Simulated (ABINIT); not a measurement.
## TlBr (Fm-3m): one start, several treatments of the self-energy

How much does the gap of TlBr (Fm-3m) depend on the approximation to the self-energy?

Method: LDA and many-body steps on it, plane waves, in ABINIT 10.8.3.

### Step 1. Set-up

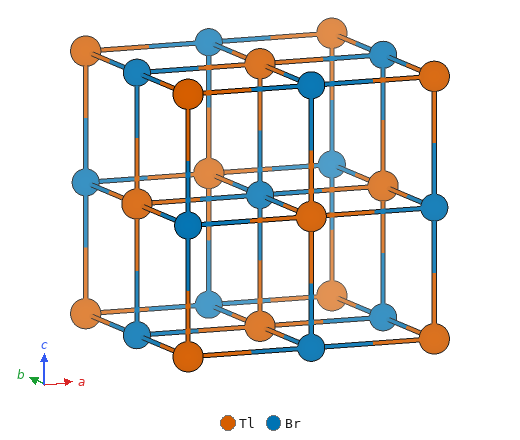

Start, viewed slightly off an axis; thallium orange, bromine blue. This picture shows the conventional cell, with its axes. Some periodic images of atoms are drawn too.

The cell and positions are those that the Materials Project relaxed with its own functionals (PBE, PBE+U or r2SCAN), kept fixed. This is not the form that TlBr usually takes at ambient conditions. Spin-orbit coupling is left out unless a step names it.

### Step 2. Empty states on the mesh, 4×4×4 mesh, 123 bands

This step: ABINIT 10.8.3; DFT, LDA, plane waves, norm-conserving pseudopotentials.

The sums over transitions need many empty states on a uniform mesh; this step solves for them.

run.abi reads:

```
acell 3*1.0 Angstrom
rprim 
  0.000000000000 3.342041763500 3.342041763500
  3.342041763500 -0.000000000000 3.342041763500
  3.342041763500 3.342041763500 0.000000000000
ntypat 2
znucl 81 35
natom 2
typat 1 2
xred 
  0.000000000000 0.000000000000 0.000000000000
  0.500000000000 0.500000000000 0.500000000000
pp_dirpath "pseudos"
pseudos "Tl.upf, Br.upf"
ecut 27
ngkpt 4 4 4
nshiftk 1
shiftk 0 0 0
kptopt 1
chksymbreak 0
iscf -2
irdden 1
istwfk *1
nband 123
nbdbuf 10
tolwfr 1e-09
nstep 60
prtvol 0
indata_prefix "in"
outdata_prefix "out"
tmpdata_prefix "tmp"
```

On the command line:

```console
$ OMP_NUM_THREADS=1 mpirun -n 4 abinit run.abi > log
```

Numbers of over 12 decimals in the logs are rounded to 6 here.

Log:

```text
.Version 10.8.3 of ABINIT. v10.8.2 released Aug 2026.

 Symmetries : space group Fm -3 m (#225); Bravais cF (face-center cubic)
[... echo of the input left out ...]
== DATASET  1 ==================================================================
-   mpi_nproc: 4, omp_nthreads: 1 (-1 if OMP is not activated)

--- !DatasetInfo
iteration_state: {dtset: 1, }
dimensions: {natom: 2, nkpt: 8, mband: 123, nsppol: 1, nspinor: 1, nspden: 1, mpw: 3389, }
cutoff_energies: {ecut:  27.0, pawecutdg:  -1.0, }
[...]
2.31537    2.35225    2.35225    2.35923    2.35923    2.35923    2.39216    2.42660
   2.42660    2.42660    2.44249    2.45114    2.45114    2.45114    2.46448    2.63453
   2.65768    2.65768    2.65772
 prteigrs : prtvol=0 or 1, do not print more k-points.

== END DATASET(S) ==============================================================
================================================================================

 -outvars: echo values of variables after computation  --------
            nband         123
             nkpt           8
          spgroup         225
 [... the other variables as echoed above ...]

 Calculation completed.
```

It took 33 s on 4 MPI ranks of Arm Neoverse V1, shared host; peak memory 0.32 GiB.

This step gave:

```yaml
gap: 1.960 eV
k_of_the_valence_top: 0.5, 0, 0
k_of_the_conduction_bottom: 0.5, 0, 0
least_direct_gap: 1.960 eV
k_points_computed: 8
lowest_point_of_the_top_converged_band_above_the_valence_top: 65.1443 eV
```

On this mesh the gap is 1.960 eV.

The density comes from a self-consistent run that is not shown.

### Step 3. Screening, 4×4×4 mesh, 113 bands, screening to 152.4 eV

The RPA dielectric matrix is built and inverted for each q.

This step: RPA screening on LDA, plane waves, norm-conserving pseudopotentials.

run.abi, as its differences from that of step 2:

```diff
@@ -20,10 +20,11 @@
 chksymbreak 0
-iscf -2
-irdden 1
 istwfk *1
-nband 123
-nbdbuf 10
-tolwfr 1e-09
-nstep 60
-prtvol 0
+occopt 1
+irdwfk 1
+optdriver 3
+nband 113
+ecuteps 5.6
+inclvkb 2
+awtr 1
+symchi 1
 indata_prefix "in"
```

Log:

```text
.Version 10.8.3 of ABINIT. v10.8.2 released Aug 2026.

 Symmetries : space group Fm -3 m (#225); Bravais cF (face-center cubic)
[... echo of the input left out ...]
== DATASET  1 ==================================================================
-   mpi_nproc: 4, omp_nthreads: 1 (-1 if OMP is not activated)

--- !DatasetInfo
iteration_state: {dtset: 1, }
dimensions: {natom: 2, nkpt: 8, mband: 113, nsppol: 1, nspinor: 1, nspden: 1, mpw: 3389, }
cutoff_energies: {ecut:  27.0, pawecutdg:  -1.0, }
electrons: {nelect:   2.00000000E+01, charge:   0.00000000E+00, occopt:   1.00000000E+00, tsmear:   1.00000000E-02, }

 SCREENING: Calculation of the susceptibility and dielectric matrices

 Based on a program developped by R.W. Godby, V. Olevano, G. Onida, and L. Reining.
 Incorporated in ABINIT by V. Olevano, G.-M. Rignanese, and M. Torrent.
.Using double precision arithmetic ; gwpc =  8

[... cell and pseudopotentials left out ...]
--------------------------------------------------------------------------------

 ==== K-mesh for the wavefunctions ====
 Number of points in the irreducible wedge :     8
[... list of points left out ...]
 Together with 48 symmetry operations and time-reversal symmetry
 yields    64 points in the full Brillouin Zone.

 ==== Q-mesh for the screening function ====
 Number of points in the irreducible wedge :     8
[... list of points left out ...]
 Together with 48 symmetry operations and time-reversal symmetry
 yields    64 points in the full Brillouin Zone.

 setmesh: FFT mesh size selected  =    32x   32x   32
          total number of points  =        32768

 vcoul_init : cutoff-mode = AUXILIARY_FUNCTION
 q-points for optical limit:   1
     1)      0.000010    0.000020    0.000030

- screening: taking advantage of time-reversal symmetry
- Maximum band index for partially occupied states nbvw = 10
- Remaining bands to be divided among processors   nbcw = 103
- Number of bands treated by each node ~25

 Number of electrons calculated from density =   20.0000; Expected =   20.0000
 average of density, n =  0.039698
 r_s =    1.8185
 omega_plasma =   19.2194 [eV]

 calculating chi0 at frequencies [eV] :
  1    0.000000E+00    0.000000E+00
  2    0.000000E+00    1.921939E+01

--------------------------------------------------------------------------------
  q-point number  1        q = ( 0.000000, 0.000000, 0.000000) [r.l.u.]
--------------------------------------------------------------------------------
[... chi0 elements left out ...]
 For q-point:  0.000010 0.000020 0.000030
  dielectric constant =   5.1719
  dielectric constant without local fields =   6.2765

  Average fulfillment of the sum rule on Im[epsilon] for q-point    1 :     91.87  [%]
[... wings left out ...]
  q-point number  2        q = ( 0.250000, 0.000000, 0.000000) [r.l.u.]
--------------------------------------------------------------------------------
[... chi0 elements left out ...]
  Average fulfillment of the sum rule on Im[epsilon] for q-point    2 :    118.76  [%]

 [... 6 further q-points ...]
```

Run time: 33 s. Hardware: 4 MPI ranks; peak memory 1 GiB.

Numbers from this step:

```
ε∞ with local fields, on this mesh, along the program's q direction : 5.172
the same without local fields                                       : 6.277
plasma frequency                                                    : 19.22 eV
plane waves in the screening matrix                                 : 331
```

Local fields lower ε∞ by 18 %.

### Step 4. One-shot SEX

The self-energy is evaluated for the states that the input lists, and the levels follow from it, in one-shot runs by the linearised quasiparticle equation.

This step: one-shot SEX on LDA, plane waves, norm-conserving pseudopotentials.

run.abi, as its differences from that of step 3:

```diff
@@ -23,8 +23,16 @@
 irdwfk 1
-optdriver 3
+optdriver 4
 nband 113
+gwcalctyp 6
+ecutsigx 27
+symsigma 1
+nkptgw 2
+kptgw 
+  0.5000000000 0.0000000000 0.0000000000
+  0.0000000000 0.0000000000 0.0000000000
+bdgw 
+  8 13
+  8 13
 ecuteps 5.6
-inclvkb 2
-awtr 1
-symchi 1
+irdscr 1
 indata_prefix "in"
```

Log:

```text
.Version 10.8.3 of ABINIT. v10.8.2 released Aug 2026.

 Symmetries : space group Fm -3 m (#225); Bravais cF (face-center cubic)
[... echo of the input left out ...]
== DATASET  1 ==================================================================
-   mpi_nproc: 4, omp_nthreads: 1 (-1 if OMP is not activated)

--- !DatasetInfo
iteration_state: {dtset: 1, }
dimensions: {natom: 2, nkpt: 8, mband: 113, nsppol: 1, nspinor: 1, nspden: 1, mpw: 3389, }
cutoff_energies: {ecut:  27.0, pawecutdg:  -1.0, }
electrons: {nelect:   2.00000000E+01, charge:   0.00000000E+00, occopt:   1.00000000E+00, tsmear:   1.00000000E-02, }

 SIGMA: Calculation of the GW corrections

 Based on a program developped by R.W. Godby, V. Olevano, G. Onida, and L. Reining.
 Incorporated in ABINIT by V. Olevano, G.-M. Rignanese, and M. Torrent.
.Using double precision arithmetic ; gwpc =  8

[... cell and pseudopotentials left out ...]
--------------------------------------------------------------------------------

 ==== K-mesh for the wavefunctions ====
 Number of points in the irreducible wedge :     8
[... list of points left out ...]
 Together with 48 symmetry operations and time-reversal symmetry
 yields    64 points in the full Brillouin Zone.

 ==== Q-mesh for screening function ====
 Number of points in the irreducible wedge :     8
[... list of points left out ...]
 Together with 48 symmetry operations and time-reversal symmetry
 yields    64 points in the full Brillouin Zone.

 vcoul_init : cutoff-mode = AUXILIARY_FUNCTION
 q-points for optical limit:   1
     1)      0.000010    0.000020    0.000030
 setmesh: FFT mesh size selected  =    45x   45x   45
          total number of points  =        91125

 Number of electrons calculated from density =   20.0000; Expected =   20.0000
 average of density, n =  0.039698
 r_s =    1.8185
 omega_plasma =   19.2194 [eV]

 === KS Band Gaps ===
  >>>> For spin  1
   Minimum direct gap =   1.9599 [eV], located at k-point      :   0.5000  0.0000  0.0000
   Fundamental gap    =   1.9599 [eV], Top of valence bands at :   0.5000  0.0000  0.0000
                                       Bottom of conduction at :   0.5000  0.0000  0.0000
 SIGMA fundamental parameters:
 Screened Exchange
 number of plane-waves for SigmaX                 3383
 number of plane-waves for SigmaC and W            331
 number of plane-waves for wavefunctions          3383
 number of bands                                   113
 number of independent spin polarizations            1
 number of spinorial components                      1
 number of k-points in IBZ                           8
 number of q-points in IBZ                           8
 number of symmetry operations                      48
 number of k-points in BZ                           64
 number of q-points in BZ                           64
 number of frequencies for dSigma/dE                 1
 frequency step for dSigma/dE [eV]                0.00
 number of omega for Sigma on real axis              0
 max omega for Sigma on real axis  [eV]           0.00
 zcut for avoiding poles [eV]                     0.10

 EPSILON^-1 parameters (SCR file):
 dimension of the eps^-1 matrix on file            331
 dimension of the eps^-1 matrix used               331
 number of plane-waves for wavefunctions          3383
 number of bands                                   113
 number of q-points in IBZ                           8
 number of frequencies                               2
 number of real frequencies                          1
 number of imag frequencies                          1

 matrix elements of self-energy operator (all in [eV])

 Perturbative Calculation

--- !SelfEnergy_ee
iteration_state: {dtset: 1, }
kpoint     : [   0.500,    0.000,    0.000, ]
spin       : 1
KS_gap     :    1.960
QP_gap     :    1.698
Delta_QP_KS:   -0.261
data: !SigmaeeData |
     Band     E0 <VxcDFT>   SigX SigC(E0)      Z dSigC/dE  Sig(E)    E-E0       E
        8  -0.517 -12.650 -16.233   9.966   1.000   0.000  -6.268   6.382   5.865
        9  -0.517 -12.650 -16.233   9.966   1.000   0.000  -6.268   6.382   5.865
       10   0.887 -13.283 -15.695   8.816   1.000   0.000  -6.878   6.405   7.291
       11   2.847  -8.207  -4.925   2.861   1.000   0.000  -2.063   6.143   8.990
       12   4.904  -9.237  -5.683   3.305   1.000   0.000  -2.378   6.859  11.763
       13   4.904  -9.237  -5.683   3.305   1.000   0.000  -2.378   6.859  11.763

--- !SelfEnergy_ee
iteration_state: {dtset: 1, }
kpoint     : [   0.000,    0.000,    0.000, ]
spin       : 1
KS_gap     :    7.607
QP_gap     :    8.891
Delta_QP_KS:    1.284
data: !SigmaeeData |
     Band     E0 <VxcDFT>   SigX SigC(E0)      Z dSigC/dE  Sig(E)    E-E0       E
[...]
11   6.931 -10.130  -6.056   3.446   1.000   0.000  -2.610   7.520  14.451
       12   6.931 -10.130  -6.056   3.446   1.000   0.000  -2.610   7.520  14.451
       13   6.931 -10.130  -6.056   3.446   1.000   0.000  -2.610   7.520  14.451

== END DATASET(S) ==============================================================
================================================================================

 -outvars: echo values of variables after computation  --------
           etotal      0.0000000000E+00
            nband         113
             nkpt           8
          spgroup         225
 [... the other variables as echoed above ...]

 Calculation completed.
```

Elapsed: 3.3 s, on 4 MPI ranks; peak memory 0.71 GiB; 13 s of CPU time.

Numbers from this step:

| Item | Value |
| --- | --- |
| quasiparticle gap on the points computed | 1.699 eV |
| starting gap on the mesh | 1.960 eV |
| k of the valence top | 0.5, 0, 0 |
| k of the conduction bottom | 0.5, 0, 0 |
| Z at the valence top | 1 |
| Z at the conduction bottom | 1 |
| least direct quasiparticle gap on the computed points | 1.699 eV |

The gap on the mesh goes from 1.96 eV to 1.70 eV, a correction of −0.26 eV.

[end of part 1 of 2]

[Paths, hosts, dates, memory and timing lines, banners, echoed tables and standing remarks are left out of the program output.]

[Logs are printed without paths, hosts, clocks, repeated set-up lines and the standing remarks that a program may print on its own settings, such as how far it seeks lower states.]

[Runs of the session that timed out or met a known fault of the program may be left out.]

[Hosts, paths, dates, database ids (printed as entryN), source tags and the programs' standing remarks are cut or masked in the printed files.]

[G0W0 gaps are taken among the corrected bands and points alone; a level outside them can change the order at an edge.]

[Where the unnamed code stands beside ABINIT at settings called matched, ABINIT's density can come from a denser mesh and the files from another edition; pairs whose starting gaps differed by over 0.03 eV were left out, so agreement reads better than it is.]
